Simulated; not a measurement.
# C5F5N: harmonic frequencies at the relaxed geometry, by script

The task is harmonic frequencies at the relaxed geometry, for C5F5N.

Program: an electronic-structure code, driven from Python. Level of theory: r2SCAN+D3(BJ)/cc-pVDZ. These are calculated values, not measurements.

**Experimental background.**

From “Perfluorination of Aromatic Compounds Reinforce Their van der Waals Interactions with Rare Gases: The Rotational Spectrum of Pentafluoropyridine-Ne”, 2021, pmc:8746256, for the gas of C5F5N: rotational constant 623.112 ± 0.00016 MHz.

The runs below are set against these values where they give the same quantity.

**1. The structure**

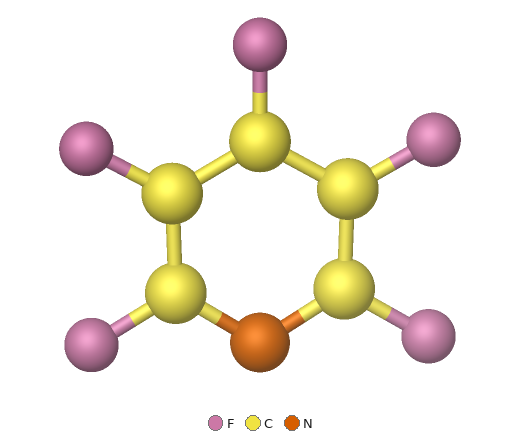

The starting structure, viewed from a chosen angle; fluorine pink, carbon yellow, nitrogen orange.

The script holds or builds the structure itself.

**2. Script**

c5f5n_freq.py reads:

```python
import itertools

import dft as az
from ase.data import atomic_numbers, covalent_radii
import numpy as np

BASIS = "cc-pVDZ"
FUNCTIONAL = "r2scan"
VDW = "d3bj"


def main() -> None:
    mol = (
        az.Crystal.molecule()
        .atom("F", (2.3876, -1.4836, 0.0133))
        .atom("C", (1.1998, -0.8619, 0.013))
        .atom("N", (0.0962, -1.6402, 0.0862))
        .atom("C", (-1.091, -0.9926, 0.0844))
        .atom("F", (-2.1981, -1.7451, 0.1563))
        .atom("C", (-1.2215, 0.383, 0.0136))
        .atom("F", (-2.4271, 0.9665, 0.0158))
        .atom("C", (-0.067, 1.1412, -0.0599))
        .atom("F", (-0.1454, 2.4775, -0.1301))
        .atom("C", (1.1686, 0.5193, -0.061))
        .atom("F", (2.2979, 1.236, -0.1315))
    )

    model = mol.calculation()
    model = model.basis(gaussian=BASIS).functional(FUNCTIONAL, dispersion=VDW)
    symbols = [site.symbol for site in mol.cartesian_sites]
    start = np.array([site.position_ang for site in mol.cartesian_sites], dtype=float)
    report = model.relax(force_tolerance=0.003).run(threads=1, backend="cpu").report
    end = np.array(report["positions_ang"])

    radius = [covalent_radii[atomic_numbers[s]] for s in symbols]
    span = lambda where, i, j: np.linalg.norm(where[i] - where[j])
    bonded = [(i, j) for i, j in itertools.combinations(range(len(symbols)), 2) if min(span(start, i, j), span(end, i, j)) < 1.2 * (radius[i] + radius[j])]
    print("pair        before    after (A)")
    for i, j in bonded:
        print(f"{symbols[i]}{i}-{symbols[j]}{j}".ljust(10), f"{span(start, i, j):8.4f} {span(end, i, j):8.4f}")
    for first, second in list(itertools.combinations(bonded, 2)):
        shared = set(first) & set(second)
        if shared and symbols[(j := shared.pop())] != "H":
            i, k = sorted((set(first) | set(second)) - {j})
            u, v = end[i] - end[j], end[k] - end[j]
            angle = np.degrees(np.arccos(np.clip(u @ v / np.linalg.norm(u) / np.linalg.norm(v), -1, 1)))
            print(f"final angle {symbols[i]}{i}-{symbols[j]}{j}-{symbols[k]}{k}: {angle:.2f} deg")

    minimum = az.Crystal.molecule()
    for symbol, place in zip(symbols, end):
        minimum = minimum.atom(symbol, place.tolist())
    vibrating = (
        minimum.calculation()
        .basis(gaussian=BASIS)
        .functional(FUNCTIONAL, dispersion=VDW)
        .phonons(temperatures=(200, 600, 100))
    )
    vib = vibrating.run(threads=1, backend="cpu").report["vibrations"]
    sums = vib["harmonic_sums"]
    modes = [m["omega_inv_cm"] for m in sums["modes_at_gamma"] if m["rigid_motion"] == "no"]
    for number, w in enumerate(modes, start=1):
        print(f"mode {number:2d} {w:9.1f} 1/cm {w / 8065.544 * 1000:8.2f} meV")
    print("imaginary modes:", sum(w < 0 for w in modes), " zero-point energy:", round(sums["zero_point_energy_ev"], 4), "eV")
    print("T (K)   F_vib (eV)   S_vib (meV/K)   C_vib (meV/K)")
    for row in zip(sums["temperatures_k"], sums["vibrational_free_energy_ev"], vib["entropy_ev_per_k"], vib["heat_capacity_ev_per_k"]):
        print(f"{row[0]:6.1f} {row[1]:11.4f} {1000 * row[2]:13.4f} {1000 * row[3]:15.4f}")


if __name__ == "__main__":
    main()
```

**3. What the engine is handed**

The package turns the script's settings into the engine's input (first run):

```yaml
crystal:
  periodic: [false, false, false]
  atoms:
    - { symbol: F, position_ang: [2.3876, -1.4836, 0.0133] }
    - { symbol: C, position_ang: [1.1998, -0.8619, 0.013] }
    - { symbol: "N", position_ang: [0.0962, -1.6402, 0.0862] }
    - { symbol: C, position_ang: [-1.091, -0.9926, 0.0844] }
    - { symbol: F, position_ang: [-2.1981, -1.7451, 0.1563] }
    - { symbol: C, position_ang: [-1.2215, 0.383, 0.0136] }
    - { symbol: F, position_ang: [-2.4271, 0.9665, 0.0158] }
    - { symbol: C, position_ang: [-0.067, 1.1412, -0.0599] }
    - { symbol: F, position_ang: [-0.1454, 2.4775, -0.1301] }
    - { symbol: C, position_ang: [1.1686, 0.5193, -0.061] }
    - { symbol: F, position_ang: [2.2979, 1.236, -0.1315] }
basis:
  gaussian:
    orbitals: cc-pVDZ
hamiltonian:
  xc: r2scan
  dispersion: d3bj
relax:
  f_tol: 0.003
```

**4. Launch**

The run is started by

```console
> python c5f5n_freq.py
```

The log of the run:

```text
DeckWarning: the engine holds no damping parameters fitted to this dispersion correction and functional, so the run takes those fitted to r2scan beside the three-body term, which d3bj leaves out (hamiltonian.dispersion, under Limitations)
pair        before    after (A)
F0-C1        1.3407   1.3320
C1-N2        1.3524   1.3170
C1-C9        1.3835   1.3931
N2-C3        1.3523   1.3170
C3-F4        1.3406   1.3320
C3-C5        1.3836   1.3931
C5-F6        1.3394   1.3343
C5-C7        1.3832   1.3954
C7-F8        1.3404   1.3274
C7-C9        1.3833   1.3954
C9-F10       1.3394   1.3343
final angle F0-C1-N2: 117.51 deg
final angle F0-C1-C9: 118.42 deg
final angle N2-C1-C9: 124.07 deg
final angle C1-N2-C3: 118.06 deg
final angle C1-C9-C7: 117.21 deg
final angle C1-C9-F10: 122.24 deg
final angle N2-C3-F4: 117.51 deg
final angle N2-C3-C5: 124.07 deg
final angle F4-C3-C5: 118.42 deg
final angle C3-C5-F6: 122.24 deg
final angle C3-C5-C7: 117.21 deg
final angle F6-C5-C7: 120.55 deg
final angle C5-C7-F8: 120.32 deg
final angle C5-C7-C9: 119.37 deg
final angle F8-C7-C9: 120.32 deg
final angle C7-C9-F10: 120.55 deg
mode  1     119.8 1/cm    14.85 meV
mode  2     158.4 1/cm    19.65 meV
mode  3     215.4 1/cm    26.71 meV
mode  4     257.0 1/cm    31.87 meV
mode  5     261.4 1/cm    32.41 meV
mode  6     313.8 1/cm    38.91 meV
mode  7     344.2 1/cm    42.68 meV
mode  8     351.9 1/cm    43.63 meV
mode  9     438.6 1/cm    54.39 meV
mode 10     456.0 1/cm    56.54 meV
mode 11     473.4 1/cm    58.70 meV
mode 12     594.5 1/cm    73.71 meV
mode 13     623.3 1/cm    77.28 meV
mode 14     681.7 1/cm    84.52 meV
mode 15     694.0 1/cm    86.04 meV
mode 16     714.6 1/cm    88.59 meV
mode 17     735.1 1/cm    91.15 meV
mode 18     989.6 1/cm   122.69 meV
mode 19    1091.5 1/cm   135.33 meV
mode 20    1181.1 1/cm   146.44 meV
mode 21    1300.1 1/cm   161.19 meV
mode 22    1413.4 1/cm   175.24 meV
mode 23    1455.0 1/cm   180.39 meV
mode 24    1520.8 1/cm   188.55 meV
mode 25    1559.1 1/cm   193.31 meV
mode 26    1674.1 1/cm   207.56 meV
mode 27    1681.0 1/cm   208.42 meV
imaginary modes: 0  zero-point energy: 1.3204 eV
T (K)   F_vib (eV)   S_vib (meV/K)   C_vib (meV/K)
 200.0      1.2866        0.4803          0.7417
 300.0      1.2201        0.8478          1.0775
 400.0      1.1178        1.1946          1.3354
 500.0      0.9820        1.5152          1.5373
 600.0      0.8156        1.8099          1.6935
```

(Warnings from the package without file and line.)

It took 13 min on 1 thread of Arm Neoverse V2, shared host; peak memory 0.34 GiB.

**5. Inputs of later runs**

The engine's inputs for the other runs:

Run 2, against run 1:

```diff
@@ -4,11 +4,11 @@
-    - { symbol: F, position_ang: [2.3876, -1.4836, 0.0133] }
-    - { symbol: C, position_ang: [1.1998, -0.8619, 0.013] }
-    - { symbol: "N", position_ang: [0.0962, -1.6402, 0.0862] }
-    - { symbol: C, position_ang: [-1.091, -0.9926, 0.0844] }
-    - { symbol: F, position_ang: [-2.1981, -1.7451, 0.1563] }
-    - { symbol: C, position_ang: [-1.2215, 0.383, 0.0136] }
-    - { symbol: F, position_ang: [-2.4271, 0.9665, 0.0158] }
-    - { symbol: C, position_ang: [-0.067, 1.1412, -0.0599] }
-    - { symbol: F, position_ang: [-0.1454, 2.4775, -0.1301] }
-    - { symbol: C, position_ang: [1.1686, 0.5193, -0.061] }
-    - { symbol: F, position_ang: [2.2979, 1.236, -0.1315] }
+    - { symbol: F, position_ang: [2.355466639960781, -1.4997966617193854, 0.015108147184482775] }
+    - { symbol: C, position_ang: [1.1816413978809752, -0.8702000546670569, 0.013944139196685483] }
+    - { symbol: "N", position_ang: [0.09447309132800169, -1.6100988491690975, 0.08459029342405573] }
+    - { symbol: C, position_ang: [-1.0719813156163436, -0.9987390237637194, 0.08422144119359624] }
+    - { symbol: F, position_ang: [-2.164339631363713, -1.7575926030949989, 0.15601115408615976] }
+    - { symbol: C, position_ang: [-1.2285812965210292, 0.38372972935751054, 0.013737130774339839] }
+    - { symbol: F, position_ang: [-2.429594873728782, 0.9649621621899027, 0.015992810792712562] }
+    - { symbol: C, position_ang: [-0.06773674485749878, 1.1544577696054492, -0.06062200257857295] }
+    - { symbol: F, position_ang: [-0.14538214621640622, 2.477775699334425, -0.1301256495245003] }
+    - { symbol: C, position_ang: [1.175506530402672, 0.5208506409056993, -0.06123110559942558] }
+    - { symbol: F, position_ang: [2.3005283487313424, 1.23475119102127, -0.1315263589495336] }
@@ -21,2 +21,5 @@
-relax:
-  f_tol: 0.003
+phonons:
+  temperatures:
+    t_min: 200.0
+    t_max: 600.0
+    t_step: 100.0
```

**6. Run by run**

One row for each of the 2 runs:

```tsv
run	kind of run	energy from run 2 (eV)	SCF cycles in all	CPU time (s)
1	relaxation	0.0000	72	110
2	phonons	0.0000	481	670
```

**7. How the relaxation of run 1 went**

The steps of the relaxation:

| step | E - E(step 1) (eV) | largest force component (eV/Å) |
| --- | --- | --- |
| 1 | 0.0000 | 1.5804 |
| 2 | -0.0680 | 0.8144 |
| 3 | -0.0816 | 0.1208 |
| 4 | -0.0823 | 0.0256 |
| 5 | -0.0823 | 0.0117 |
| 6 | -0.0823 | 0.0021 |

Step 1 is the start.

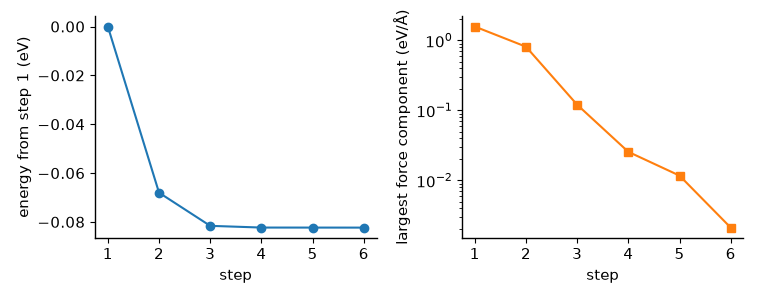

Energy and largest force along the relaxation.

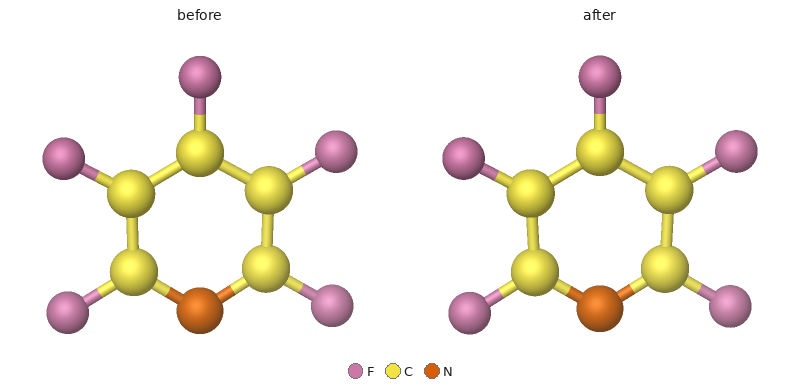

Before and after, at one scale.

Before: Bond lengths: F1–C2 1.341 Å, C2–N3 1.352 Å, N3–C4 1.352 Å, C4–F5 1.341 Å, C4–C6 1.384 Å, C6–F7 1.339 Å, C6–C8 1.383 Å, C8–F9 1.340 Å, C2–C10 1.384 Å, C8–C10 1.383 Å, C10–F11 1.339 Å. Angles (14 of 16 angles, heavy atoms first): F1–C2–N3 117.1°, F1–C2–C10 118.9°, N3–C2–C10 124.0°, C2–N3–C4 116.1°, N3–C4–F5 117.1°, N3–C4–C6 124.0°, F5–C4–C6 118.9°, C4–C6–F7 121.2°, C4–C6–C8 118.0°, F7–C6–C8 120.8°, C6–C8–F9 120.0°, C6–C8–C10 119.9°, F9–C8–C10 120.0°, C2–C10–C8 118.0°.

After: Bond lengths: F1–C2 1.332 Å, C2–N3 1.317 Å, N3–C4 1.317 Å, C4–F5 1.332 Å, C4–C6 1.393 Å, C6–F7 1.334 Å, C6–C8 1.395 Å, C8–F9 1.327 Å, C2–C10 1.393 Å, C8–C10 1.395 Å, C10–F11 1.334 Å. Angles (14 of 16 angles, heavy atoms first): F1–C2–N3 117.5°, F1–C2–C10 118.4°, N3–C2–C10 124.1°, C2–N3–C4 118.1°, N3–C4–F5 117.5°, N3–C4–C6 124.1°, F5–C4–C6 118.4°, C4–C6–F7 122.2°, C4–C6–C8 117.2°, F7–C6–C8 120.6°, C6–C8–F9 120.3°, C6–C8–C10 119.4°, F9–C8–C10 120.3°, C2–C10–C8 117.2°.

**8. Harmonic frequencies**

Frequencies (cm⁻¹; negative: imaginary): 120, 158, 215, 257, 261, 314, 344, 352, 439, 456, 473, 595, 623, 682, 694, 715, 735, 990, 1091, 1181, 1300, 1413, 1455, 1521, 1559, 1674, 1681.

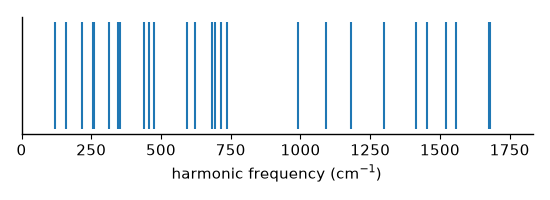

The harmonic frequencies as lines of equal height (no intensities).

**9. What came out**

| quantity | value |
| --- | --- |
| runs compared | 2 |
| moves of the relaxation of run 1 | 5 |
| energy gained in run 1 | 0.082 eV |
| last largest force component of run 1 | 0.0021 eV/Å |
| highest frequency | 1681 cm⁻¹ |
| imaginary modes | 0 |
| zero-point energy | 1.320 eV |

**Reading.** In CPU time, run 2 (phonons) cost about 5.9 times as much as run 1 (relaxation). The relaxed geometry gives a rotational constant C of 618.47 MHz for the commonest isotopes; measured is 623.112 MHz (quoted in “Perfluorination of Aromatic Compounds Reinforce Their van der Waals Interactions with Rare Gases: The Rotational Spectrum of Pentafluoropyridine-Ne”, 2021, pmc:8746256), a miss of -0.7 %. Ground-state constants hold zero-point motion. Run 1: The relaxation took 5 moves; the largest shift is 0.036 Å. All frequencies are real, so the geometry is a minimum. The values are harmonic; measured fundamentals also hold anharmonic shifts, mostly downward for stretches. Notes:
- The frequencies are harmonic and unscaled, in a modest basis.
- A dispersion term here runs with damping parameters fitted for another variant or functional.
